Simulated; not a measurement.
# P2C3: from a guess to a relaxed structure, part 2 of 3

Aim: relax a trial structure of P2C3 and see where it ends.

DFT PBE, scalar-relativistic, plane waves, PAW.

## Step 4: Coarse relaxation

Input file input.yaml:

```yaml
crystal:
  lattice:
    - [1.73407834, 1.0011706, 7.80780355]
    - [-1.73407834, 1.0011706, 7.80780355]
    - [0.0, -2.0023412, 7.80780355]
  atoms:
    - { symbol: P, position: [0.59929198, 0.59929198, 0.59929198] }
    - { symbol: P, position: [0.40070802, 0.40070802, 0.40070802] }
    - { symbol: C, position: [0.214486, 0.214486, 0.214486] }
    - { symbol: C, position: [0.785514, 0.785514, 0.785514] }
    - { symbol: C, position: [0.0, 0.0, 0.0] }
basis:
  ecutwfc: 420
kpoints:
  mp_grid: { grid: [6, 6, 6] }
hamiltonian:
  xc: pbe
scf:
  occupations: { method: gaussian, width: 0.1 }
  lower_state_search: "off"
output:
  forces: true
  stress: true
  eigenvalues: true
relax:
  adjacent_minimum: "off"
  f_tol: 0.04
  max_steps: 70
  cell: { stress_tol: 0.4 }
```

Launch:

```console
dft run input.yaml --threads 1 --pin off --max-ram 2560MiB --backend cpu --events-out ev --progress --plain --runs-dir out
```

Standard output:

```text
Warning: RAYON_NUM_THREADS=1 ignored (pool sized by the plan → 1); use --threads N
basis.fft_grid_basis auto: the FFT boxes are laid along the combinations [[1, 0, -1], [0, 1, -1], [0, 0, 1]] of the cell's own vectors, 3.468, 3.468 and 8.060 Å long. The dense box has 24×24×54 points. Along the cell's own vectors, as sized, it would have 54×54×54, 5.06 times as many. Of the 12 symmetry operations that the crystal satisfies within crystal.symmetry.tolerance (time reversal apart; of a slab, those that keep its plane) the dense box along the cell's own vectors carries 12, and the one as laid loses 8 of those. basis.fft_grid_basis: typed keeps the cell's own vectors: state it where this run's energies or levels are differenced outside the engine with another run's, or held beside a run that keeps those vectors.
Engine: dft, x86_64-unknown-linux-gnu
Pseudopotentials: kind: paw
Pseudopotential: P, paw, valence charge 5, recommended cutoff 420 eV (normal), P.paw
Pseudopotential: C, paw, valence charge 4, recommended cutoff 420 eV (normal), C.paw
Functional definition: PBE
  parameter kappa = 0.804
  parameter beta = 0.06672455060314922
  exchange = pbe_x(kappa = kappa, mu = beta*pi^2/3)
  correlation = pbe_c(beta = beta)
Crystal: 5 atoms, lattice volume = 81.331 Å³
Basis set: ecut = 420 eV, 1593 PW (Γ), FFT grids on a1−a3, a2−a3, a3, exchange–correlation on 48×48×108 points (8 copies of the dense FFT grid, shifted against one another)
Bands: 16, of which v1, the nominal top of the filled ones, is band 11 counted from 1 (10 counted from 0)
Symmetry: 12 space group operations
Space group: R-3m (ITA 166), of the structure as read, at distance tolerance 4.3e-5 Å
k-points: 32 of 216
Non-local potential: P, projectors of the file, l = 0: 2, l = 1: 2, l = 2: 2
Non-local potential: C, projectors of the file, l = 0: 2, l = 1: 2, l = 2: 1
PAW form: soft (Blöchl's): semilocal exchange-correlation on the pseudo side does not see the compensation charge
PAW one-centre angular grid: P, 110 points (default); XC on 64 Gauss nodes
PAW one-centre angular grid: C, 110 points (default); XC on 64 Gauss nodes
Initial density: superposition of atomic densities (neutral atoms: chi_scale 0, normalization atom), corrected by the library's trained network
Initial wavefunctions: pseudopotential atomic-orbital guess
Functional: x = pbe(κ = 0.804, μ = 0.2195149727645171), c = pbe(β = 0.06672455060314922)
SCF iter   1: F=—  HF=-2250.158580 eV  |F-HF|=—  |Δ(HF+E_count)|=         —  Δρ=4.73e-3  dr2=2.16e-2  ethr=1.77e-3  ⟨swp⟩=7.0  Hψ=3016  notcnv=0
preconditioner: auto → Kerker (q_TF=auto, 2.194 Å⁻¹)  [metal: Δε(μ)=0.012 eV  Ē_g=7.338 eV  σ=0.100 eV  W_gap=0.07  n_scr=16 (ndim 8)  ℏωp=19.3 eV  f_vac=0.000  D(μ)=2.21/eV (n_scr^D=16)]
SCF iter   2: F=—  HF=-2250.155581 eV  |F-HF|=—  |Δ(HF+E_count)|=   3.00e-3  Δρ=2.41e-3  dr2=4.92e-3  ethr=9.80e-5  ⟨swp⟩=2.0  Hψ=923  notcnv=0
SCF iter   3: F=—  HF=-2250.155446 eV  |F-HF|=—  |Δ(HF+E_count)|=   1.35e-4  Δρ=3.78e-4  dr2=1.72e-4  ethr=2.24e-5  ⟨swp⟩=2.5  Hψ=779  notcnv=0
SCF iter   4: F=—  HF=-2250.155483 eV  |F-HF|=—  |Δ(HF+E_count)|=   3.72e-5  Δρ=1.41e-4  dr2=2.57e-5  ethr=7.81e-7  ⟨swp⟩=2.7  Hψ=889  notcnv=0
SCF iter   5: F=—  HF=-2250.155496 eV  |F-HF|=—  |Δ(HF+E_count)|=   1.26e-5  Δρ=3.66e-5  dr2=4.33e-6  ethr=1.17e-7  ⟨swp⟩=2.8  Hψ=878  notcnv=0
SCF iter   6: F=—  HF=-2250.155497 eV  |F-HF|=—  |Δ(HF+E_count)|=   1.13e-6  Δρ=1.34e-5  dr2=4.76e-7  ethr=1.97e-8  ⟨swp⟩=2.6  Hψ=825  notcnv=0
SCF iter   7: F=-2250.155497 eV  HF=-2250.155497 eV  |F-HF|=6.48e-9  |Δ(HF+E_count)|=   4.18e-8  Δρ=3.12e-6  dr2=1.49e-8  ethr=4.55e-10  ⟨swp⟩=7.6  Hψ=2700  notcnv=0
SCF 1 converged in 7 iterations: F = -2250.155497 eV  dr2 = 1.49e-8
relax step   1: F+E_penalty+E_count = -2250.15549693 eV  Δ(F+E_penalty+E_count) = +0.000e0 eV  max|allowed force component| = 2.969e0 eV/Å  Δτ_max = 0.0000 Å  P = -30.053 GPa  Ω = 81.331 Å³  (7 SCF iters, dr2 threshold 1.00e-7 eV, accepted)
Crystal: 5 atoms, lattice volume = 70.316 Å³
Basis set: ecut = 420 eV, 1387 PW (Γ), FFT grids on a1−a3, a2−a3, a3, exchange–correlation on 48×48×108 points (8 copies of the dense FFT grid, shifted against one another)
Initial density: handed on by an earlier stage of this run
Initial wavefunctions: those handed on with the density
SCF iter   1: F=—  HF=-2253.285125 eV  |F-HF|=—  |Δ(HF+E_count)|=         —  Δρ=2.58e-2  dr2=8.27e-1  ethr=3.10e-3  ⟨swp⟩=8.3  Hψ=3466  notcnv=0
preconditioner: auto → Kerker (q_TF=auto, 2.248 Å⁻¹)  [metal: Δε(μ)=0.043 eV  Ē_g=8.312 eV  σ=0.100 eV  W_gap=0.24  n_scr=10 (ndim 8)  ℏωp=20.8 eV  f_vac=0.000  D(μ)=2.17/eV (n_scr^D=16)]
SCF iter   2: F=—  HF=-2253.179885 eV  |F-HF|=—  |Δ(HF+E_count)|=   1.05e-1  Δρ=1.10e-2  dr2=1.32e-1  ethr=3.10e-3  ⟨swp⟩=1.4  Hψ=793  notcnv=0
SCF iter   3: F=—  HF=-2253.161195 eV  |F-HF|=—  |Δ(HF+E_count)|=   1.87e-2  Δρ=2.16e-3  dr2=2.48e-3  ethr=5.99e-4  ⟨swp⟩=2.6  Hψ=872  notcnv=0  defer=7
SCF iter   4: F=—  HF=-2253.161772 eV  |F-HF|=—  |Δ(HF+E_count)|=   5.77e-4  Δρ=3.26e-4  dr2=1.13e-4  ethr=1.13e-5  ⟨swp⟩=2.7  Hψ=836  notcnv=0  defer=7
SCF iter   5: F=—  HF=-2253.161845 eV  |F-HF|=—  |Δ(HF+E_count)|=   7.29e-5  Δρ=8.42e-5  dr2=1.12e-5  ethr=5.12e-7  ⟨swp⟩=2.6  Hψ=876  notcnv=0  defer=7
SCF iter   6: F=—  HF=-2253.161851 eV  |F-HF|=—  |Δ(HF+E_count)|=   5.58e-6  Δρ=2.31e-5  dr2=1.35e-6  ethr=5.10e-8  ⟨swp⟩=2.5  Hψ=832  notcnv=0  defer=7
SCF iter   7: F=-2253.161851 eV  HF=-2253.161851 eV  |F-HF|=2.87e-8  |Δ(HF+E_count)|=   3.63e-7  Δρ=8.51e-6  dr2=1.40e-7  ethr=2.27e-9  ⟨swp⟩=7.9  Hψ=2724  notcnv=0
the search or the solves at the SCF's close seem to have found levels that the self-consistency loop had missed (the run counts 1). By its estimate they hold under 1e-12 electrons; where the run keeps them, the occupations were computed again with them
SCF 2 converged in 7 iterations: F = -2253.161851 eV  dr2 = 1.40e-7
relax step   2: F+E_penalty+E_count = -2253.16185110 eV  Δ(F+E_penalty+E_count) = -3.006e0 eV  max|allowed force component| = 2.637e0 eV/Å  Δτ_max = 0.1297 Å  P = -31.679 GPa  Ω = 70.316 Å³  energy of the carried Pulay correction = +1.161e-2 eV  (7 SCF iters, dr2 threshold 5.00e-7 eV, accepted)
Crystal: 5 atoms, lattice volume = 61.260 Å³
Basis set: ecut = 420 eV, 1207 PW (Γ), FFT grids on a1−a3, a2−a3, a3, exchange–correlation on 48×48×108 points (8 copies of the dense FFT grid, shifted against one another)
SCF iter   1: F=—  HF=-2255.760271 eV  |F-HF|=—  |Δ(HF+E_count)|=         —  Δρ=3.26e-2  dr2=9.21e-1  ethr=3.10e-3  ⟨swp⟩=7.8  Hψ=3468  notcnv=0
preconditioner: auto → none  [metal: Δε(μ)=0.061 eV  Ē_g=9.456 eV  σ=0.100 eV  W_gap=0.32  n_scr=4 (ndim 8)  ℏωp=22.3 eV  f_vac=0.000  D(μ)=2.18/eV (n_scr^D=16)]
SCF iter   2: F=—  HF=-2255.587783 eV  |F-HF|=—  |Δ(HF+E_count)|=   1.72e-1  Δρ=8.77e-3  dr2=3.86e-2  ethr=3.10e-3  ⟨swp⟩=2.9  Hψ=1144  notcnv=0  defer=9
SCF iter   3: F=—  HF=-2255.582106 eV  |F-HF|=—  |Δ(HF+E_count)|=   5.68e-3  Δρ=4.26e-3  dr2=3.86e-2  ethr=1.76e-4  ⟨swp⟩=2.2  Hψ=883  notcnv=0  defer=9
SCF iter   4: F=—  HF=-2255.578438 eV  |F-HF|=—  |Δ(HF+E_count)|=   3.67e-3  Δρ=1.64e-3  dr2=9.08e-4  ethr=1.76e-4  ⟨swp⟩=1.7  Hψ=592  notcnv=0  defer=9
SCF iter   5: F=—  HF=-2255.578472 eV  |F-HF|=—  |Δ(HF+E_count)|=   3.41e-5  Δρ=2.11e-4  dr2=2.52e-5  ethr=4.13e-6  ⟨swp⟩=2.6  Hψ=821  notcnv=0  defer=9
SCF iter   6: F=—  HF=-2255.578477 eV  |F-HF|=—  |Δ(HF+E_count)|=   5.69e-6  Δρ=3.16e-5  dr2=8.97e-7  ethr=1.15e-7  ⟨swp⟩=2.7  Hψ=882  notcnv=0  defer=9
SCF iter   7: F=-2255.578477 eV  HF=-2255.578477 eV  |F-HF|=6.27e-9  |Δ(HF+E_count)|=   5.11e-8  Δρ=7.55e-6  dr2=2.59e-8  ethr=2.27e-9  ⟨swp⟩=8.4  Hψ=2679  notcnv=0
SCF 3 converged in 7 iterations: F = -2255.578477 eV  dr2 = 2.59e-8
relax step   3: F+E_penalty+E_count = -2255.57847727 eV  Δ(F+E_penalty+E_count) = -2.417e0 eV  max|allowed force component| = 1.485e0 eV/Å  Δτ_max = 0.1170 Å  P = -27.718 GPa  Ω = 61.260 Å³  energy of the carried Pulay correction = +2.251e-2 eV  (7 SCF iters, dr2 threshold 5.00e-7 eV, accepted)
[... from here on, the SCF cycles and remarks between the steps are left out ...]
relax step   4: F+E_penalty+E_count = -2256.81357863 eV  Δ(F+E_penalty+E_count) = -1.235e0 eV  max|allowed force component| = 3.289e-1 eV/Å  Δτ_max = 0.0635 Å  P = -13.070 GPa  Ω = 53.697 Å³  energy of the carried Pulay correction = +3.274e-2 eV  (7 SCF iters, dr2 threshold 5.00e-7 eV, accepted)
relax step   5: F+E_penalty+E_count = -2257.00750235 eV  Δ(F+E_penalty+E_count) = -1.939e-1 eV  max|allowed force component| = 6.346e-1 eV/Å  Δτ_max = 0.0327 Å  P = +7.376 GPa  Ω = 46.855 Å³  energy of the carried Pulay correction = +4.302e-2 eV  (7 SCF iters, dr2 threshold 5.00e-7 eV, accepted)
relax step   6: F+E_penalty+E_count = -2257.05916401 eV  Δ(F+E_penalty+E_count) = -5.166e-2 eV  max|allowed force component| = 4.961e-1 eV/Å  Δτ_max = 0.1237 Å  P = +0.728 GPa  Ω = 46.599 Å³  energy of the carried Pulay correction = +4.342e-2 eV  (6 SCF iters, dr2 threshold 5.00e-7 eV, accepted)
relax step   7: F+E_penalty+E_count = -2257.06056199 eV  Δ(F+E_penalty+E_count) = -1.398e-3 eV  max|allowed force component| = 3.078e-1 eV/Å  Δτ_max = 0.0783 Å  P = -2.621 GPa  Ω = 47.711 Å³  energy of the carried Pulay correction = +4.167e-2 eV  (7 SCF iters, dr2 threshold 5.00e-7 eV, accepted)
relax step   8: F+E_penalty+E_count = -2257.07504425 eV  Δ(F+E_penalty+E_count) = -1.448e-2 eV  max|allowed force component| = 3.199e-2 eV/Å  Δτ_max = 0.0288 Å  P = -0.130 GPa  Ω = 46.920 Å³  energy of the carried Pulay correction = +4.291e-2 eV  (6 SCF iters, dr2 threshold 5.00e-7 eV, accepted)
relax step   9: F+E_penalty+E_count = -2257.06610806 eV  Δ(F+E_penalty+E_count) = +8.936e-3 eV  max|allowed force component| = 3.266e-2 eV/Å  Δτ_max = 0.0000 Å  P = -0.378 GPa  Ω = 46.920 Å³  stress off target by 4.72e-1 GPa  SCF on the basis re-selected at this cell (its energy is not comparable with the rows above)  (6 SCF iters)
relax step  10: F+E_penalty+E_count = -2257.06741852 eV  Δ(F+E_penalty+E_count) = -1.310e-3 eV  max|allowed force component| = 2.628e-2 eV/Å  Δτ_max = 0.0147 Å  P = +0.060 GPa  Ω = 46.633 Å³  energy of the carried Pulay correction = +5.582e-4 eV  (6 SCF iters, dr2 threshold 5.00e-7 eV, accepted)
iter 1 solved again at ethr=3.97e-7 eV; its pass at ethr=3.10e-3 eV (dr2=8.73e-5 eV) is discarded
SCF iter   1: F=—  HF=-2257.066924 eV  |F-HF|=—  |Δ(HF+E_count)|=         —  Δρ=2.39e-5  dr2=4.27e-8  ethr=3.97e-7  ⟨swp⟩=3.0  Hψ=4459  notcnv=0
eigensolver tolerance schedule: the retry pair's looser diagonalisation over-reported the residual by 2045.25 of it (diagonalisation noise at 0.35 of the residual, at the tolerance the schedule requests for it); recorded, not acted on — ethr = c·dr2/N_el stays at c = 1.0e-1
preconditioner: auto → none  [metal: Δε(μ)=0.065 eV  Ē_g=11.309 eV  σ=0.100 eV  W_gap=0.35  n_scr=4 (ndim 8)  ℏωp=25.5 eV  f_vac=0.000  D(μ)=2.09/eV (n_scr^D=22)]
SCF iter   2: F=—  HF=-2257.066948 eV  |F-HF|=—  |Δ(HF+E_count)|=   2.38e-5  Δρ=1.20e-5  dr2=8.65e-9  ethr=1.94e-10  ⟨swp⟩=2.4  Hψ=900  notcnv=0
iter 3 did not close the SCF: its close was put off for the readings that it lacked (scf_convergence_deferred on its scf_iter line)
SCF iter   3: F=-2257.066948 eV  HF=-2257.066948 eV  |F-HF|=5.50e-10  |Δ(HF+E_count)|=   3.99e-8  Δρ=2.35e-6  dr2=2.42e-9  ethr=3.93e-11  ⟨swp⟩=2.2  Hψ=821  notcnv=0
iter 4 did not close the SCF: its close was put off for the readings that it lacked (scf_convergence_deferred on its scf_iter line)
SCF iter   4: F=-2257.066948 eV  HF=-2257.066948 eV  |F-HF|=8.87e-11  |Δ(HF+E_count)|=   1.12e-9  Δρ=6.71e-7  dr2=2.32e-10  ethr=1.10e-11  ⟨swp⟩=2.3  Hψ=738  notcnv=0
iter 5 did not close the SCF: its close was put off for the readings that it lacked (scf_convergence_deferred on its scf_iter line)
SCF iter   5: F=-2257.066948 eV  HF=-2257.066948 eV  |F-HF|=9.55e-12  |Δ(HF+E_count)|=  5.46e-11  Δρ=1.68e-7  dr2=2.48e-12  ethr=1.05e-12  ⟨swp⟩=2.3  Hψ=760  notcnv=0
SCF iter   6: F=-2257.066948 eV  HF=-2257.066948 eV  |F-HF|=4.55e-13  |Δ(HF+E_count)|=  1.00e-11  Δρ=3.68e-8  dr2=1.51e-13  ethr=1.00e-12  ⟨swp⟩=1.7  Hψ=1298  notcnv=0
SCF 11 converged in 6 iterations: F = -2257.066948 eV  dr2 = 1.51e-13
relax step  11: F+E_penalty+E_count = -2257.06694776 eV  Δ(F+E_penalty+E_count) = +4.708e-4 eV  max|allowed force component| = 2.630e-2 eV/Å  Δτ_max = 0.0000 Å  P = +0.044 GPa  Ω = 46.633 Å³  stress off target by 6.38e-2 GPa  SCF on the basis re-selected at this cell (its energy is not comparable with the rows above)  (6 SCF iters)
basis re-selected at this cell: Δ(F+E_penalty+E_count) = +4.708e-4 eV, ΔP = -0.016 GPa vs the last step (what re-selecting the basis moved, of the pressure what is left beyond the Pulay correction that the steps carried, after the strain that the cell walked since its last selection, with what the two solves' SCF thresholds leave and, on support functions, any second-order correction that the steps lacked; it is no measure of the basis error at this ecutwfc). This SCF's stress stands 6.38e-2 GPa from its target on what of the cell is left free (relax.cell.stress_tol is 4.00e-1 GPa) and its largest allowed force component is 2.63e-2 eV/Å (relax.f_tol is 4.00e-2 eV/Å): within both
SCF converged after 6 iterations
Free energy (F): -2257.066948 eV
Harris-Foulkes:  -2257.066948 eV  (|F-HF|=4.55e-13)
Internal energy: -2257.056510 eV  (E = F + TS)
E sigma→0 (E₀):  -2257.061729 eV
Entropy (-TS):   -0.010438 eV (-2.088 meV/atom)
Fermi energy:    11.193611 eV
--- Per-component energies (eV) ---
  E_band       = 86.009870
  E_kinetic    = 410.516440
  E_local      = -276.563529  (includes V_loc(G=0)·N_el)
  E_nonlocal   = 146.298786
  E_hartree    = 70.555871
  E_xc         = -269.613785
  E_vxc        = -303.713056  (∫ρ·V_xc dr)
  E_paw        = -1433.493355  (= ΣΔE_a)
  E_vpaw       = -31.640534  (= ΣTr[D̂ρ^β])
  E_aug_tail   = 0.000022  (compensation charges beyond the density's cutoff)
  E_ewald      = -904.756960
  E_smearing   = -0.010438  (= −TS)
  E_closure    = 0.000000  (closes the sum)
  Σ components = -2257.066948   (vs F -2257.066948, Δ=0.00e0)
--- Forces (eV/Å), atoms counted from 1 ---
  atom   1  P      0.00000000     0.00000000     0.02630476
  atom   2  P     -0.00000000    -0.00000000    -0.02630476
  atom   3  C      0.00000000    -0.00000000    -0.01232863
  atom   4  C     -0.00000000     0.00000000     0.01232863
  atom   5  C      0.00000000    -0.00000000    -0.00000000
  max |Σ_I F_I| component: 3.70e-17 eV/Å
--- Stress (GPa, compression-positive) ---
        0.063845       0.000000       0.000000
        0.000000       0.063845       0.000000
        0.000000       0.000000       0.003829
  P = ⅓ Tr σ = 0.0438 GPa (0.438 kbar)
--- Band table (eV; the first three rows and the last of 32) ---
  k-point 0: bands = ["-7.4593", "-5.9634", "-1.6400", "4.9913", "7.0218", "9.2424", "9.2424", "9.4256", "9.4256", "11.2937", "11.2937", "13.6365", "15.6725", "15.6725", "16.2600", "16.9609"]
  k-point 1: bands = ["-6.8743", "-5.4127", "-1.1164", "5.0962", "6.5420", "6.7563", "7.7260", "8.1429", "8.5303", "9.8947", "11.6232", "13.2448", "13.6402", "16.6637", "17.1745", "17.6711"]
  k-point 2: bands = ["-5.1439", "-3.8034", "0.1336", "1.9414", "2.9902", "6.4552", "6.7418", "6.9196", "7.2699", "9.1849", "11.2345", "11.3882", "12.2056", "15.1221", "16.5488", "18.3869"]
  k-point 31: bands = ["-7.1830", "-6.4788", "-0.6541", "2.6718", "9.3295", "9.3295", "9.3302", "9.3302", "10.5726", "11.2842", "11.2842", "11.3064", "15.9335", "15.9335", "16.5661", "16.6933"]
--- Relaxed structure (9 steps of the walk, 9 accepted, 2 SCFs on fresh bases) ---
  F+E_penalty+E_count = -2257.06694776 eV   max|allowed force component| = 2.630e-2 eV/Å   (the final SCF, on the basis selected at the relaxed cell)
  cell:  # Å, volume = 46.6334 Å³
    - [1.4427004146465976, 0.8329434727561976, 6.467761561790788]
    - [-1.4427004146465976, 0.8329434727561976, 6.467761561790788]
    - [-1.269603356083917e-33, -1.6658869455123948, 6.467761561790788]
  atoms:
    - { symbol: P, position: [0.5930132787911431, 0.5930132787911431, 0.593013278791143] }
    - { symbol: P, position: [0.406986721208857, 0.406986721208857, 0.406986721208857] }
    - { symbol: C, position: [0.22178641924353437, 0.22178641924353437, 0.22178641924353434] }
    - { symbol: C, position: [0.7782135807564656, 0.7782135807564656, 0.7782135807564656] }
    - { symbol: C, position: [5.924751102723999e-20, 5.924751102723933e-20, 5.924751102724064e-20] }
```

Run time: 28 s. Hardware: 1 thread of Intel Xeon at 2.70GHz, shared host; peak memory 0.38 GiB.

Relaxation path:

| step | energy from step 1 (eV/cell) | largest force component (eV/Å) | pressure (GPa) | volume (Å³) |
| --- | --- | --- | --- | --- |
| 1 | 0.0000 | 2.9691 | -30.05 | 81.33 |
| 2 | -3.0064 | 2.6372 | -31.68 | 70.32 |
| 3 | -5.4230 | 1.4850 | -27.72 | 61.26 |
| 4 | -6.6581 | 0.3289 | -13.07 | 53.70 |
| 5 | -6.8520 | 0.6346 | 7.38 | 46.86 |
| 6 | -6.9037 | 0.4961 | 0.73 | 46.60 |
| 7 | -6.9051 | 0.3078 | -2.62 | 47.71 |
| 8 | -6.9195 | 0.0320 | -0.13 | 46.92 |
| 9 | -6.9106 | 0.0327 | -0.38 | 46.92 |
| 10 | -6.9119 | 0.0263 | 0.06 | 46.63 |
| 11 | -6.9115 | 0.0263 | 0.04 | 46.63 |

Step 1 is the start. Steps 9, 11 each repeat the geometry before them on a plane-wave basis chosen anew, so the energy can jump there without any move.

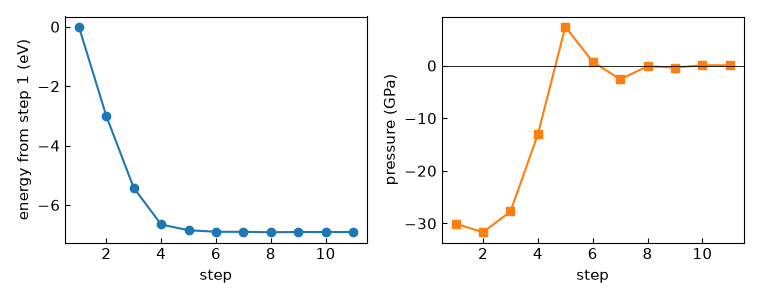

Energy and pressure along the relaxation.

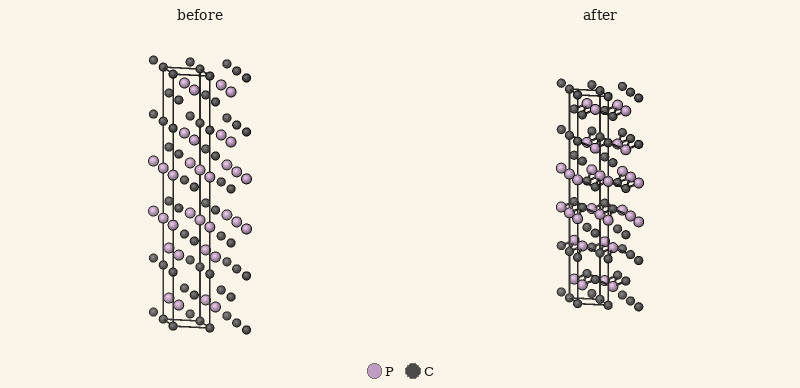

Before and after, at one scale.

Lengths and angles in the start's conventional setting:

|  | before | after | change |
| --- | --- | --- | --- |
| a (Å) | 3.468 | 2.885 | -16.8 % |
| b (Å) | 3.468 | 2.885 | -16.8 % |
| c (Å) | 23.423 | 19.403 | -17.2 % |
| volume (Å³/atom) | 16.27 | 9.33 | -42.7 % |
| shortest distance (Å) | 2.337 | 1.821 | -22.1 % |
| space group (0.01 Å) | R-3m | R-3m | same |

Forces and stress were held to the start's 12 operations: a distortion of lower symmetry was not tested.

## Step 5: Spin check on a coarse mesh

Input file input.yaml:

```yaml
crystal:
  lattice:
    - [1.4427004146, 0.8329434728, 6.4677615618]
    - [-1.4427004146, 0.8329434728, 6.4677615618]
    - [0.0, -1.6658869455, 6.4677615618]
  atoms:
    - { symbol: P, position: [0.5930132788, 0.5930132788, 0.5930132788] }
    - { symbol: P, position: [0.4069867212, 0.4069867212, 0.4069867212] }
    - { symbol: C, position: [0.2217864192, 0.2217864192, 0.2217864192], spin: 1.0 }
    - { symbol: C, position: [0.7782135808, 0.7782135808, 0.7782135808], spin: 1.0 }
    - { symbol: C, position: [0.0, 0.0, 0.0], spin: 1.0 }
basis:
  ecutwfc: 420
kpoints:
  mp_grid: { grid: [6, 6, 6] }
hamiltonian:
  xc: pbe
scf:
  occupations: { method: gaussian, width: 0.1 }
  lower_state_search: "off"
output:
  forces: true
  stress: true
  eigenvalues: true
  populations: true
magnetization:
  spin_polarized: true
```

Launch:

```console
dft run input.yaml --threads 1 --pin off --max-ram 2560MiB --backend cpu --events-out ev --progress --plain --runs-dir out
```

Standard output, cut to the lines that bear on the results:

```text
[...]
SCF converged after 23 iterations
Magnetization: -0.0000 μB (11.0000 up, 11.0000 down)
Absolute magnetization: 0.0000 μB (∫|ρ↑−ρ↓|, with the PAW one-centre terms)
Spin contamination: 0.0000 ħ² per cell (⟨S²⟩ above its minimum at these occupations)
[...]
  k-point 0 ↑: bands = ["-7.4593", "-5.9634", "-1.6400", "4.9913", "7.0218", "9.2424", "9.2424", "9.4256", "9.4256", "11.2937", "11.2937", "13.6365", "15.6725", "15.6725", "16.2600", "16.9609", "17.2862", "18.3145"]
[...]
--- Löwdin populations: 5 sites ---
  site symbol       q [e]    m [muB]
     0      P      3.8041     0.0000
     1      P      3.8041     0.0000
     2      C      4.6768     0.0000
     3      C      4.6768     0.0000
     4      C      4.6849    -0.0000
  spilling = 0.016054 (of n_electrons = 22.000000)
```

It took 7.5 s on 1 thread of Intel Xeon at 2.70GHz, shared host; peak memory 0.35 GiB.

By site:

```tsv
atom	Löwdin electrons
P1	3.80
P2	3.80
C3	4.68
C4	4.68
C5	4.68
```

The Löwdin counts miss 0.35 of the 22 electrons, which the atomic orbitals do not span, so they are no charges.

The same cell is solved with trial moments on C. The largest site moment that stays is 0.00 μB and the cell's total 0.00 μB. The workflow keeps spin only above 0.25 μB on a site, so the next run goes without spin.

[end of part 2 of 3]
